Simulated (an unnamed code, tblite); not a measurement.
# HGe(SiH3)3 (Si3GeH10): which spin state is lowest

Is the singlet the ground state of HGe(SiH3)3 (Si3GeH10)? Other spin states are computed and compared level by level.

The runs use the unnamed code, Gaussian basis; as each input shows.

Plan: triplet, at the geometry of the singlet (GFN1-xTB, GFN2-xTB, PBE0-D4/def2-TZVP, PBE-D4/def2-TZVP, r2SCAN-D4/def2-TZVP); the singlet's energies come from earlier runs.

2 further runs of the same task are left out: 2 set aside as unsound or not needed.

## Step 1: The structure

The geometry is that of the singlet, from an earlier relaxation (r2SCAN-D4/def2-SVP).

14 atoms, charge 0, spin multiplicity 1.

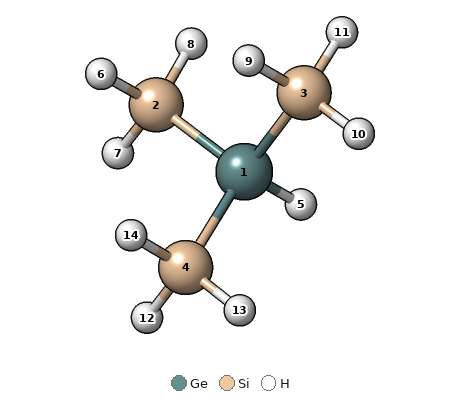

The structure; germanium teal, silicon light orange, hydrogen white; atoms are numbered from 1 in the order of the file.

## Step 2: Triplet at the fixed geometry, GFN1-xTB

Tight binding, by tblite at 300 K electronic temperature and without a spin-polarisation term:

```python
tblite.interface.Calculator('GFN1-xTB', numbers, positions, charge=0, uhf=2).singlepoint()
```

Energy -339.3626 eV.

## Step 3: Triplet at the fixed geometry, GFN2-xTB

Tight binding, by tblite at 300 K electronic temperature and without a spin-polarisation term:

```python
tblite.interface.Calculator('GFN2-xTB', numbers, positions, charge=0, uhf=2).singlepoint()
```

Energy -327.9980 eV.

## Step 4: Triplet at the fixed geometry, PBE0-D4/def2-TZVP

The input, in.yaml:

```yaml
crystal:
  periodic: [false, false, false]
  atoms:
    - {symbol: Ge, position_ang: [0.344520, -0.348637, 0.475650]}
    - {symbol: Si, position_ang: [0.952956, 1.950857, 0.586727]}
    - {symbol: Si, position_ang: [-1.992981, -0.575818, 0.869118]}
    - {symbol: Si, position_ang: [0.879872, -1.212542, -1.677774]}
    - {symbol: H, position_ang: [1.121851, -1.135956, 1.550164]}
    - {symbol: H, position_ang: [0.203367, 2.702947, -0.465611]}
    - {symbol: H, position_ang: [2.418444, 2.122193, 0.347412]}
    - {symbol: H, position_ang: [0.610233, 2.525507, 1.923363]}
    - {symbol: H, position_ang: [-2.737422, 0.205338, -0.165513]}
    - {symbol: H, position_ang: [-2.407885, -2.008988, 0.779000]}
    - {symbol: H, position_ang: [-2.356398, -0.050823, 2.220575]}
    - {symbol: H, position_ang: [2.341577, -1.071209, -1.956953]}
    - {symbol: H, position_ang: [0.504812, -2.656289, -1.775547]}
    - {symbol: H, position_ang: [0.117044, -0.446590, -2.710590]}
basis:
  gaussian: {orbitals: def2-TZVP}
magnetization: {spin_polarized: true, initial_magnetization: 2}
hamiltonian: {xc: pbe0, dispersion: d4}
scf: {omitted_lower_state_checks: [starts]}
output: {orbitals: {seedname: orbitals}}
```

Launch:

```console
$ dft run in.yaml --threads 2 --pin off --events-out ev --progress --plain --max-ram 32768MiB --backend cpu
```

The log of the run:

```text
Functional definition: PBE0
  name "PBE0"
  cite "Adamo & Barone, J. Chem. Phys. 110, 6158 (1999) doi:10.1063/1.478522"
  cite "Perdew, Burke & Ernzerhof, Phys. Rev. Lett. 77, 3865 (1996) doi:10.1103/PhysRevLett.77.3865"
  parent pbe
  parameter a = 0.25
  parameter kappa = 0.804
  parameter beta = 0.06672455060314922
  exchange = (1 - a)*pbe_x(kappa = kappa, mu = beta*pi^2/3) + a*exact_x
  correlation = pbe_c(beta = beta)
these checks for a lower state are left out or cut short: starts
1645 factors; their error is unknown
mean field evaluation 1: about -80290.1420 eV, gradient 1.5e1 eV
mean field evaluation 2: about -80290.4235 eV, gradient 1.6e1 eV
mean field evaluation 4: about -80291.3179 eV, gradient 1.0e0 eV
mean field evaluation 8: about -80291.3651 eV, gradient 2.9e-1 eV
mean field evaluation 16: about -80291.7687 eV, gradient 1.0e-1 eV
mean field -80291.77492191 eV, -2950.6683046605 hartree, gradient 7.6e-6 eV, S^2 2.006823; 0 other end points of the search recorded, 0 dependent functions left out
reference -80291.77496918 eV, -2950.6683063975 hartree; 43, 41 occupied and 176, 178 virtual orbitals, 1645 factors
Total energy: -80292.09270776 eV, -2950.6799830750 hartree
Checks for a lower state left out: starts
```

Run time: 34 s. Hardware: 2 threads of AMD EPYC 7R13, shared host; peak memory 1.6 GiB.

From the report: HOMO -2.19 eV, LUMO -6.03 eV (over both spins; with the spin held, an empty level of the minority spin lies below the top filled one); ⟨S²⟩ 2.007 (pure: 2.00).

## Step 5: Triplet at the fixed geometry, PBE-D4/def2-TZVP

start.molden holds the orbitals of an earlier run on this state, given as this run's starting guess.

in.yaml: that of step 4 with these lines changed.

```diff
@@ -18,5 +18,5 @@
 basis:
-  gaussian: {orbitals: def2-TZVP}
+  gaussian: {orbitals: def2-TZVP, initial_orbitals: start.molden}
 magnetization: {spin_polarized: true, initial_magnetization: 2}
-hamiltonian: {xc: pbe0, dispersion: d4}
+hamiltonian: {xc: pbe, dispersion: d4}
 scf: {omitted_lower_state_checks: [starts]}
```

Same command.

The log of the run:

```text
Functional definition: PBE
  name "PBE"
  cite "Perdew, Burke & Ernzerhof, Phys. Rev. Lett. 77, 3865 (1996) doi:10.1103/PhysRevLett.77.3865"
  parent pbe
  parameter kappa = 0.804
  parameter beta = 0.06672455060314922
  exchange = pbe_x(kappa = kappa, mu = beta*pi^2/3)
  correlation = pbe_c(beta = beta)
these checks for a lower state are left out or cut short: starts
1554 factors; their error is unknown
mean field evaluation 1: about -80287.7395 eV, gradient 9.5e0 eV
mean field evaluation 2: about -80287.9039 eV, gradient 2.6e-1 eV
mean field evaluation 4: about -80287.8809 eV, gradient 3.4e-1 eV
mean field evaluation 8: about -80287.8819 eV, gradient 1.5e-4 eV
mean field evaluation 16: about -80287.8819 eV, gradient 6.4e-6 eV
mean field -80287.88194257 eV, -2950.5252403083 hartree, gradient 6.4e-6 eV, S^2 2.004912; 0 other end points of the search recorded, 0 dependent functions left out
reference -80287.88200521 eV, -2950.5252426105 hartree; 43, 41 occupied and 176, 178 virtual orbitals, 1554 factors
Total energy: -80288.24604612 eV, -2950.5386208673 hartree
Checks for a lower state left out: starts
```

It took 17 s on 2 threads of AMD EPYC 7R13, shared host; peak memory 0.73 GiB.

Report: HOMO -1.61 eV, LUMO -6.79 eV (over both spins; with the spin held, an empty level of the minority spin lies below the top filled one); ⟨S²⟩ 2.005 (pure: 2.00).

## Step 6: Triplet at the fixed geometry, r2SCAN-D4/def2-TZVP

in.yaml: that of step 5 with these lines changed.

```diff
@@ -20,3 +20,3 @@
 magnetization: {spin_polarized: true, initial_magnetization: 2}
-hamiltonian: {xc: pbe, dispersion: d4}
+hamiltonian: {xc: r2scan, dispersion: d4}
 scf: {omitted_lower_state_checks: [starts]}
```

The command is unchanged.

The log of the run:

```text
Functional definition: r2SCAN
  name "r2SCAN"
  cite "Furness, Kaplan, Ning, Perdew & Sun, J. Phys. Chem. Lett. 11, 8208 (2020) doi:10.1021/acs.jpclett.0c02405"
  cite "Furness, Kaplan, Ning, Perdew & Sun, J. Phys. Chem. Lett. 11, 9248 (2020) doi:10.1021/acs.jpclett.0c03077"
  parent r2scan
  parameter k0 = 0.174
  parameter k1 = 0.065
  parameter a1 = 4.9479
  exchange = r2scan_x(k0 = k0, k1 = k1, a1 = a1)
  correlation = r2scan_c
these checks for a lower state are left out or cut short: starts
1554 factors; their error is unknown
mean field evaluation 1: about -80306.5688 eV, gradient 6.6e0 eV
mean field evaluation 2: about -80306.6345 eV, gradient 1.1e-1 eV
mean field evaluation 4: about -80306.6070 eV, gradient 3.8e-2 eV
mean field evaluation 8: about -80306.6070 eV, gradient 4.5e-5 eV
mean field evaluation 16: about -80306.6070 eV, gradient 9.9e-6 eV
mean field -80306.60700448 eV, -2951.2133736412 hartree, gradient 9.9e-6 eV, S^2 2.008755; 0 other end points of the search recorded, 0 dependent functions left out
reference -80306.60702719 eV, -2951.2133744759 hartree; 43, 41 occupied and 176, 178 virtual orbitals, 1554 factors
Total energy: -80306.69948800 eV, -2951.2167723482 hartree
Checks for a lower state left out: starts
```

It took 39 s on 2 threads of AMD EPYC 7R13, shared host; peak memory 0.82 GiB.

From the report: HOMO -1.61 eV, LUMO -6.66 eV (over both spins; with the spin held, an empty level of the minority spin lies below the top filled one); ⟨S²⟩ 2.009 (pure: 2.00).

## Step 7: Triplet less singlet, vertical

The singlet's energies are those of its earlier runs, whose logs aren't repeated here.

| level | triplet less singlet, vertical (eV) | time |
| --- | --- | --- |
| GFN2-xTB | +4.334 | - |
| PBE-D4/def2-TZVP | +5.564 | 21 s |
| r2SCAN-D4/def2-TZVP | +5.771 | 45 s |
| PBE0-D4/def2-TZVP | +5.850 | 40 s |

Times add the two runs. Tight binding without a spin term can't rank spin states.

## Step 8: What came out

| quantity | value |
| --- | --- |
| triplet less singlet, vertical, functionals in def2-TZVP | +5.564 (PBE-D4) to +5.850 eV (PBE0-D4) |

All functionals put the triplet above the singlet, over a spread of 0.286 eV. The checks for a lower triplet were left out, so another state of that spin may lie lower. These are electronic energies, without zero-point motion, entropy or surroundings.
